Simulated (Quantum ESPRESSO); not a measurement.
**Energy-loss spectra of SnSe2 at finite momentum**

What would EELS show for SnSe2 at finite q?

Calculated with Quantum ESPRESSO 7.5; DFT, PBE, plane waves with norm-conserving potentials (PseudoDojo), scalar-relativistic, Liouville-Lanczos linear response at finite momentum transfer.

### Step 1. Set-up

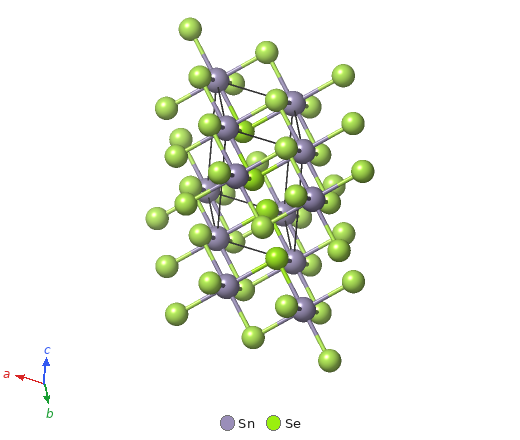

The cell as given, from a free direction (tin purple, selenium green). 1×2×1 cells are drawn. Some periodic images of atoms are drawn too.

Structure file:

```cif
data_structure
_symmetry_space_group_name_H-M 'P 1'
_symmetry_Int_Tables_number 1
_cell_length_a 3.8110
_cell_length_b 3.8110
_cell_length_c 6.1360
_cell_angle_alpha 90.000
_cell_angle_beta 90.000
_cell_angle_gamma 120.000
_cell_volume 77.18
loop_
_atom_site_label
_atom_site_type_symbol
_atom_site_fract_x
_atom_site_fract_y
_atom_site_fract_z
_atom_site_occupancy
Sn1 Sn 0.00000 0.00000 0.00000 1
Se2 Se 0.66667 0.33333 0.75100 1
Se3 Se 0.33333 0.66667 0.24900 1
```

### Step 2. Ground state

The self-consistent density comes first; it also tells whether there is a gap, which decides the occupations and the need for a Drude term.

This step: DFT, PBE, plane waves with norm-conserving potentials (PseudoDojo), scalar-relativistic, ground state (Quantum ESPRESSO 7.5).

The input, scf.in:

```
&control
  calculation = 'scf'
  prefix = 'x'
  outdir = './tmp'
  pseudo_dir = './'
  verbosity = 'high'
/
&system
  ibrav = 0
  nat = 3
  ntyp = 2
  ecutwfc = 70
  occupations = 'smearing'
  smearing = 'fd'
  degauss = 0.003675
  nbnd = 27
/
&electrons
  conv_thr = 1e-09
  electron_maxstep = 100
/
ATOMIC_SPECIES
  Sn 1.0 Sn.upf
  Se 1.0 Se.upf
CELL_PARAMETERS angstrom
  3.810999999987 0.000000000000 0.000000000000
  -1.905499999994 3.300422813811 0.000000000000
  0.000000000000 0.000000000000 6.136000000000
ATOMIC_POSITIONS crystal
  Sn 0.000000000000 0.000000000000 0.000000000000
  Se 0.666666666667 0.333333333333 0.751000000000
  Se 0.333333333333 0.666666666667 0.249000000000
K_POINTS automatic
  7 7 4 0 0 0
```

Started as:

```console
$ mpirun -n 4 pw.x -nk 4 -in scf.in
```

The program printed:

```text
for quantum simulation of materials; please cite

     using ibrav=0 with symmetry is DISCOURAGED, use correct ibrav instead

     G-vector sticks info
     --------------------
     sticks:   dense  smooth     PW     G-vecs:    dense   smooth      PW
     Sum        1003    1003    283                41275    41275    6339

     Using Slab Decomposition

     bravais-lattice index     =            0
     lattice parameter (alat)  =       7.2017  a.u.
[...]
hartree contribution      =     192.20421360 Ry
     xc contribution           =    -141.07470094 Ry
     ewald contribution        =    -341.04801423 Ry

     convergence has been achieved in   9 iterations

     XML data file, charge density, pseudopotentials, collected wavefunctions

                                        0.00s GPU  (     257 calls)

=------------------------------------------------------------------------------=
   JOB DONE.
=------------------------------------------------------------------------------=
[key lines of the parts left out:]
!    total energy              =    -642.61160822 Ry
the Fermi energy is     8.9916 ev
```

The job ended after 25 s (4 MPI ranks of Arm Neoverse N1, shared host; peak memory 0.1 GiB).

Read-outs, printed or worked out from the files:

| Quantity | Value |
| --- | --- |
| total energy | -642.6 Ry |
| gap on the k-mesh | 0.7865 eV |
| direct gap on the mesh | 1.063 eV |

There is a gap, 0.79 eV on this mesh (points off the mesh can give less).

### Step 3. Ground state with the final occupations

The ground state once more, with the occupations that the first run showed to fit.

Edit scf.in of step 2 so:

```diff
@@ -12,6 +12,3 @@
   ecutwfc = 70
-  occupations = 'smearing'
-  smearing = 'fd'
-  degauss = 0.003675
-  nbnd = 27
+  occupations = 'fixed'
 /
```

Started as:

```console
$ mpirun -n 4 pw.x -nk 4 -in scf.in
```

The program printed:

```text
[banner, memory and clock lines left out]

     using ibrav=0 with symmetry is DISCOURAGED, use correct ibrav instead

     G-vector sticks info

     bravais-lattice index     =            0
     lattice parameter (alat)  =       7.2017  a.u.
     unit-cell volume          =     520.8234 (a.u.)^3
     number of atoms/cell      =            3
     number of atomic types    =            2
     number of electrons       =        46.00
     number of Kohn-Sham states=           23
[...]
!    total energy              =    -642.61160799 Ry
     estimated scf accuracy    <          4.9E-11 Ry

     The total energy is the sum of the following terms:
     one-electron contribution =    -352.69308975 Ry
     hartree contribution      =     192.20419516 Ry
     xc contribution           =    -141.07469917 Ry
     ewald contribution        =    -341.04801423 Ry

     convergence has been achieved in  10 iterations

     XML data file, charge density, pseudopotentials, collected wavefunctions

                                        0.00s GPU  (     369 calls)
```

Wall time 24 s (4 MPI ranks); peak memory 0.09 GiB.

### Step 4. Loss function, TDDFT

The inverse dielectric function at finite momentum is what electrons and inelastic X-rays measure.

This step: DFT, PBE, plane waves with norm-conserving potentials (PseudoDojo), scalar-relativistic, Liouville-Lanczos linear response at finite momentum transfer (Quantum ESPRESSO 7.5).

The input, eels.in:

```
&lr_input
  prefix = 'x'
  outdir = './tmp'
  restart = .false.
/
&lr_control
  calculator = 'lanczos'
  itermax = 300
  q1 = 0.18196
  q2 = 0.0
  q3 = 0.0
  approximation = 'TDDFT'
  pseudo_hermitian = .true.
/
```

The input, spectrum.in:

```
&lr_input
  prefix = 'x'
  outdir = './tmp'
  eels = .true.
  itermax0 = 300
  itermax = 20000
  extrapolation = 'osc'
  epsil = 0.02205
  units = 1
  start = 0.0
  end = 40
  increment = 0.08
/
```

Started as:

```console
$ mpirun -n 4 turbo_eels.x -nk 4 -in eels.in
$ turbo_spectrum.x -in spectrum.in
```

The program printed:

```text
[banner, memory and clock lines left out]

     IMPORTANT: XC functional enforced from input :
     Exchange-correlation= PBE
                           (   1   4   3   4   0   0   0)
     Any further DFT definition will be discarded

     G-vector sticks info

     I. Timrov, N. Vast, R. Gebauer, and S. Baroni,
     Electron energy loss and inelastic x-ray scattering cross sections
     from time-dependent density-functional perturbation theory
     Phys. Rev. B 88, 064301 (2013); ibid. 91, 139901 (2015).

     I. Timrov, N. Vast, R. Gebauer, and S. Baroni,
     to time-dependent density-functional perturbation theory
     Comp. Phys. Commun. 196, 460 (2015).

     O. Motornyi, N. Vast, I. Timrov, O. Baseggio, S. Baroni, and A. Dal Corso
     Electron energy loss spectroscopy of bulk gold with ultrasoft
     pseudopotentials and the Liouville-Lanczos method
     Phys. Rev. B  102, 035156 (2020).

     Using the TDDFT approximation

     Transferred momentum: q = (   0.18196   0.00000   0.00000  ) in units 2*pi/a

     G-vector sticks info

     bravais-lattice index     =            0
     lattice parameter (alat)  =       7.2017  a.u.
     unit-cell volume          =     520.8234 (a.u.)^3
     number of atoms/cell      =            3
     number of atomic types    =            2
     number of electrons       =        46.00
     number of Kohn-Sham states=           23
     kinetic-energy cutoff     =      70.0000  Ry
     charge density cutoff     =     280.0000  Ry
     Exchange-correlation= PBE
                           (   1   4   3   4   0   0   0)

     celldm(1)=   7.201746  celldm(2)=   0.000000  celldm(3)=   0.000000
     celldm(4)=   0.000000  celldm(5)=   0.000000  celldm(6)=   0.000000

     crystal axes: (cart. coord. in units of alat)
               a(1) = (   1.000000   0.000000   0.000000 )
               a(2) = (  -0.500000   0.866025   0.000000 )
               a(3) = (   0.000000   0.000000   1.610076 )

     reciprocal axes: (cart. coord. in units 2 pi/alat)
               b(1) = (  1.000000  0.577350 -0.000000 )
               b(2) = (  0.000000  1.154701  0.000000 )
               b(3) = (  0.000000 -0.000000  0.621089 )

     ./Sn.upf
     Pseudo is Norm-conserving + core correction, Zval = 14.0
     Generated using ONCVPSP code by D. R. Hamann
     Using radial grid of 1628 points,  6 beta functions with:
                l(1) =   0
                l(2) =   0
                l(3) =   1
                l(4) =   1
                l(5) =   2
                l(6) =   2

     ./Se.upf
     Pseudo is Norm-conserving + core correction, Zval = 16.0
     Generated using ONCVPSP code by D. R. Hamann
     Using radial grid of 1214 points,  6 beta functions with:
                l(1) =   0
                l(2) =   0
                l(3) =   1
                l(4) =   1
                l(5) =   2
                l(6) =   2

     atomic species   valence    mass     pseudopotential
     Sn               14.00     1.00000     Sn( 1.00)
     Se               16.00     1.00000     Se( 1.00)

     12 Sym. Ops., with inversion, found

   Cartesian axes

     site n.     atom                  positions (alat units)
         1        Sn     tau(   1) = (   0.0000000   0.0000000   0.0000000  )
         2        Se     tau(   2) = (   0.5000000   0.2886751   1.2091671  )
         3        Se     tau(   3) = (  -0.0000000   0.5773503   0.4009089  )

     number of k points=   210

     Number of k-points >= 100: set verbosity='high' to print them.

     Dense  grid:    41275 G-vectors     FFT dimensions: (  40,  40,  64)

     The potential is recalculated from file :

     Starting wfcs are   27 atomic wfcs

     Band Structure Calculation
     Davidson diagonalization with overlap

     ethr =  1.00E-11,  avg # of iterations = 14.4

     End of band structure calculation

     Number of k-points >= 100: set verbosity='high' to print the bands.

     highest occupied level (ev):     8.5888

     XML data file, pseudopotentials, collected wavefunctions

     bravais-lattice index     =            0
     lattice parameter (a_0)   =       7.2017  a.u.
     unit-cell volume          =     520.8234 (a.u.)^3
     number of atoms/cell      =            3
     number of atomic types    =            2
     kinetic-energy cut-off    =      70.0000  Ry
     charge density cut-off    =     280.0000  Ry
     Exchange-correlation= PBE
                           (   1   4   3   4   0   0   0)

     celldm(1)=    7.20175  celldm(2)=    0.00000  celldm(3)=    0.00000
     celldm(4)=    0.00000  celldm(5)=    0.00000  celldm(6)=    0.00000

     crystal axes: (cart. coord. in units of a_0)
               a(1) = (  1.0000  0.0000  0.0000 )
               a(2) = ( -0.5000  0.8660  0.0000 )
               a(3) = (  0.0000  0.0000  1.6101 )

     reciprocal axes: (cart. coord. in units 2 pi/a_0)
               b(1) = (  1.0000  0.5774 -0.0000 )
               b(2) = (  0.0000  1.1547  0.0000 )
               b(3) = (  0.0000 -0.0000  0.6211 )

     Atoms inside the unit cell:

   Cartesian axes

     site n.  atom      mass           positions (a_0 units)
        1     Sn      1.0000   tau( 1) = (    0.00000    0.00000    0.00000  )
        2     Se      1.0000   tau( 2) = (    0.50000    0.28868    1.20917  )
        3     Se      1.0000   tau( 3) = (   -0.00000    0.57735    0.40091  )

      2 Sym.Ops. (no q -> -q+G )

                                    s                        frac. trans.

      isym =  1     identity

 cryst.   s( 1) = (     1          0          0      )
                  (     0          1          0      )
                  (     0          0          1      )

 cart.    s( 1) = (  1.0000000  0.0000000  0.0000000 )
                  (  0.0000000  1.0000000  0.0000000 )
                  (  0.0000000  0.0000000  1.0000000 )

 cryst.   s( 2) = (     1          0          0      )
                  (    -1         -1          0      )
                  (     0          0         -1      )

 cart.    s( 2) = (  1.0000000  0.0000000  0.0000000 )
                  (  0.0000000 -1.0000000  0.0000000 )
                  (  0.0000000  0.0000000 -1.0000000 )

     G cutoff =  367.8527  (  41275 G-vectors)     FFT grid: ( 40, 40, 64)
     number of k points=   210
                       cart. coord. in units 2pi/a_0
        k(    1) = (   0.0000000   0.0000000   0.0000000), wk =   0.0102041
        k(    2) = (   0.1819600   0.0000000   0.0000000), wk =   0.0000000
        k(    3) = (   0.0000000   0.0000000   0.1552722), wk =   0.0204082
        k(    4) = (   0.1819600   0.0000000   0.1552722), wk =   0.0000000
        k(    5) = (   0.0000000   0.0000000  -0.3105443), wk =   0.0102041
        k(    6) = (   0.1819600   0.0000000  -0.3105443), wk =   0.0000000
        k(    7) = (   0.0000000   0.1649572   0.0000000), wk =   0.0204082
        k(    8) = (   0.1819600   0.1649572   0.0000000), wk =   0.0000000
        k(    9) = (   0.0000000   0.1649572   0.1552722), wk =   0.0204082
        k(   10) = (   0.1819600   0.1649572   0.1552722), wk =   0.0000000
        k(   11) = (   0.0000000   0.1649572  -0.3105443), wk =   0.0204082
        k(   12) = (   0.1819600   0.1649572  -0.3105443), wk =   0.0000000
        k(   13) = (   0.0000000   0.3299144   0.0000000), wk =   0.0204082
        k(   14) = (   0.1819600   0.3299144   0.0000000), wk =   0.0000000
        k(   15) = (   0.0000000   0.3299144   0.1552722), wk =   0.0204082
        k(   16) = (   0.1819600   0.3299144   0.1552722), wk =   0.0000000
[...]
k(  203) = (  -0.2857143   0.4948717  -0.1552722), wk =   0.0204082
        k(  204) = (  -0.1037543   0.4948717  -0.1552722), wk =   0.0000000
        k(  205) = (  -0.5714286  -0.0000000  -0.3105443), wk =   0.0102041
        k(  206) = (  -0.3894686  -0.0000000  -0.3105443), wk =   0.0000000
        k(  207) = (  -0.2857143  -0.4948717   0.3105443), wk =   0.0204082
        k(  208) = (  -0.1037543  -0.4948717   0.3105443), wk =   0.0000000
        k(  209) = (   0.5714286   0.0000000   0.3105443), wk =   0.0102041
        k(  210) = (   0.7533886   0.0000000   0.3105443), wk =   0.0000000

     ./Sn.upf
     Pseudo is Norm-conserving + core correction, Zval = 14.0
     Generated using ONCVPSP code by D. R. Hamann
     Using radial grid of 1628 points,  6 beta functions with:
                l(1) =   0
                l(2) =   0
                l(3) =   1
                l(4) =   1
                l(5) =   2
                l(6) =   2

     ./Se.upf
     Pseudo is Norm-conserving + core correction, Zval = 16.0
     Generated using ONCVPSP code by D. R. Hamann
     Using radial grid of 1214 points,  6 beta functions with:
                l(1) =   0
                l(2) =   0
                l(3) =   1
                l(4) =   1
                l(5) =   2
                l(6) =   2

     LANCZOS LINEAR-RESPONSE SPECTRUM CALCULATION

     Using the pseudo-Hermitian Lanczos algorithm

     Number of Lanczos iterations =    300

     Lanczos iteration:      1
     alpha(00000001)=  0.000000
     beta (00000001)=  1.205603
     gamma(00000001)=  1.205603
     z1=       1  0.000000000000000E+00  0.000000000000000E+00

     Lanczos iteration:      2
     alpha(00000002)=  0.000000
     beta (00000002)= 21.881920
     gamma(00000002)= 21.881920
     z1=       1  0.550958723893779E-01 -0.128170992727386E-17

     Lanczos iteration:      3
     alpha(00000003)=  0.000000
     beta (00000003)= 28.184387
     gamma(00000003)= 28.184387
     z1=       1  0.000000000000000E+00  0.000000000000000E+00

     Lanczos iteration:      4
     alpha(00000004)=  0.000000
     beta (00000004)= 34.912147
     gamma(00000004)= 34.912147
     z1=       1 -0.444785980937434E-01  0.320260258750917E-13

     Lanczos iteration:      5
     alpha(00000005)=  0.000000
     beta (00000005)= 36.867384
     gamma(00000005)= 36.867384
     z1=       1  0.000000000000000E+00  0.000000000000000E+00

     Lanczos iteration:      6
     alpha(00000006)=  0.000000
     beta (00000006)= 38.308342
     gamma(00000006)= 38.308342
     z1=       1  0.428055477406173E-01 -0.493809416459578E-13

     Lanczos iteration:      7
     alpha(00000007)=  0.000000
     beta (00000007)= 38.672895
     gamma(00000007)= 38.672895
     z1=       1  0.000000000000000E+00  0.000000000000000E+00

     Lanczos iteration:      8
     alpha(00000008)=  0.000000
     beta (00000008)= 37.162639
     gamma(00000008)= 37.162639
     z1=       1 -0.445451268780283E-01  0.594888781910214E-13

     Lanczos iteration:      9
     alpha(00000009)=  0.000000
     beta (00000009)= 36.088629
     gamma(00000009)= 36.088629
     z1=       1  0.000000000000000E+00  0.000000000000000E+00

     Lanczos iteration:     10
     alpha(00000010)=  0.000000
     beta (00000010)= 34.940342
     gamma(00000010)= 34.940342
     z1=       1  0.460090676136920E-01 -0.630478119165536E-13

[... 280 further cycles ...]
     Lanczos iteration:    291
     alpha(00000291)=  0.000000
     beta (00000291)= 36.218640
     gamma(00000291)= 36.218640
     z1=       1  0.000000000000000E+00  0.000000000000000E+00

     Lanczos iteration:    292
     alpha(00000292)=  0.000000
     beta (00000292)= 36.596559
     gamma(00000292)= 36.596559
     z1=       1 -0.662678396310379E-02  0.844600551958478E-13

     Lanczos iteration:    293
     alpha(00000293)=  0.000000
     beta (00000293)= 36.329183
     gamma(00000293)= 36.329183
     z1=       1  0.000000000000000E+00  0.000000000000000E+00

     Lanczos iteration:    294
     alpha(00000294)=  0.000000
     beta (00000294)= 36.677520
     gamma(00000294)= 36.677520
     z1=       1  0.656384732712010E-02 -0.770784504353609E-13

     Lanczos iteration:    295
     alpha(00000295)=  0.000000
     beta (00000295)= 36.245237
     gamma(00000295)= 36.245237
     z1=       1  0.000000000000000E+00  0.000000000000000E+00

     Lanczos iteration:    296
     alpha(00000296)=  0.000000
     beta (00000296)= 36.645210
     gamma(00000296)= 36.645210
     z1=       1 -0.649220461987207E-02  0.694718784562354E-13

     Lanczos iteration:    297
     alpha(00000297)=  0.000000
     beta (00000297)= 36.318518
     gamma(00000297)= 36.318518
     z1=       1  0.000000000000000E+00  0.000000000000000E+00

     Lanczos iteration:    298
     alpha(00000298)=  0.000000
     beta (00000298)= 36.704578
     gamma(00000298)= 36.704578
     z1=       1  0.642391940033859E-02 -0.618076220909780E-13

     Lanczos iteration:    299
     alpha(00000299)=  0.000000
     beta (00000299)= 36.289120
     gamma(00000299)= 36.289120
     z1=       1  0.000000000000000E+00  0.000000000000000E+00

     Lanczos iteration:    300
     alpha(00000300)=  0.000000
     beta (00000300)= 36.621380
     gamma(00000300)= 36.621380
     z1=       1 -0.636563605684186E-02  0.540524621902265E-13
     End of Lanczos iterations

     Finished linear response calculation...

                                        0.00s GPU  (     150 calls)
                                        0.00s GPU  (    4050 calls)

     US routines

     EELS routines
                                        0.00s GPU  (     150 calls)
```

Elapsed: 20 min, on 4 MPI ranks; peak memory 0.62 GiB.

This step gave:

```
f-sum rule violated by                                    : 70.18 %
centre of weight of the strongest loss peak in the window : 17.15 eV
```

(Part 1 of 2 ends here.)

[Machine, clock, banner and «Message from routine» lines are left out of the logs.]

[Logs are printed without paths, hosts, clocks, repeated set-up lines and the standing remarks that a program may print on its own settings, such as how far it seeks lower states.]

[Hosts, paths, dates, database ids (printed as entryN), source tags and the programs' standing remarks are cut or masked in the printed files.]
